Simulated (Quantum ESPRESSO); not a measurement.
# How the atoms sit in ScS

ScS, cubic, space group Fm3̄m (No. 225), a = 5.154 Å. Cell and atoms were relaxed with PBE with D3(BJ) dispersion in Quantum ESPRESSO.

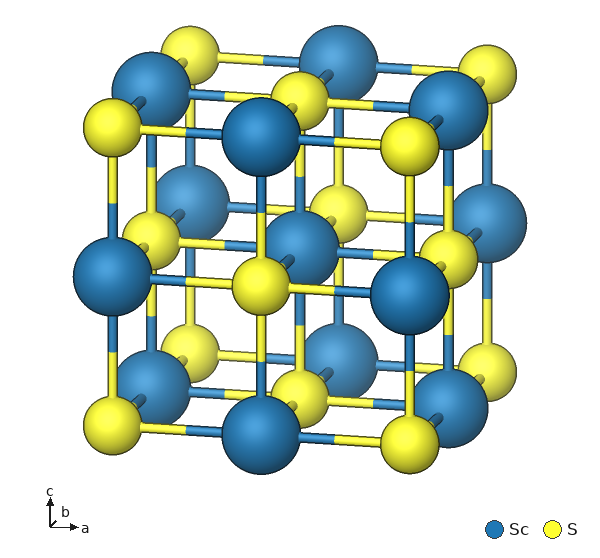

An atom on a face belongs half to this cell, one on an edge a quarter and one at a corner an eighth, since the neighbouring cells share it. That gives:

| element | place | drawn | share of each | atoms |
| --- | --- | --- | --- | --- |
| Sc | on an edge | 12 | 1/4 | 3 |
| Sc | inside | 1 | 1 | 1 |
| S | at a corner | 8 | 1/8 | 1 |
| S | on a face | 6 | 1/2 | 3 |

So the cell holds 4 Sc and 4 S, which is four formula units of ScS.

Its volume is 136.87 Å³ and the atoms in it weigh 308.06 u, so the density is 308.06 × 1.6605 / 136.87 = 3.74 g/cm³.

Measured cost: 17 s on 4 MPI ranks of Arm Neoverse V2, shared host (Quantum ESPRESSO's pw.x, cell relaxation, PBE+D3(BJ), ScS, 2 atoms, k-mesh 10×10×10, cutoff 612.3 eV).

[This study's Quantum ESPRESSO runs used version 7.5.]
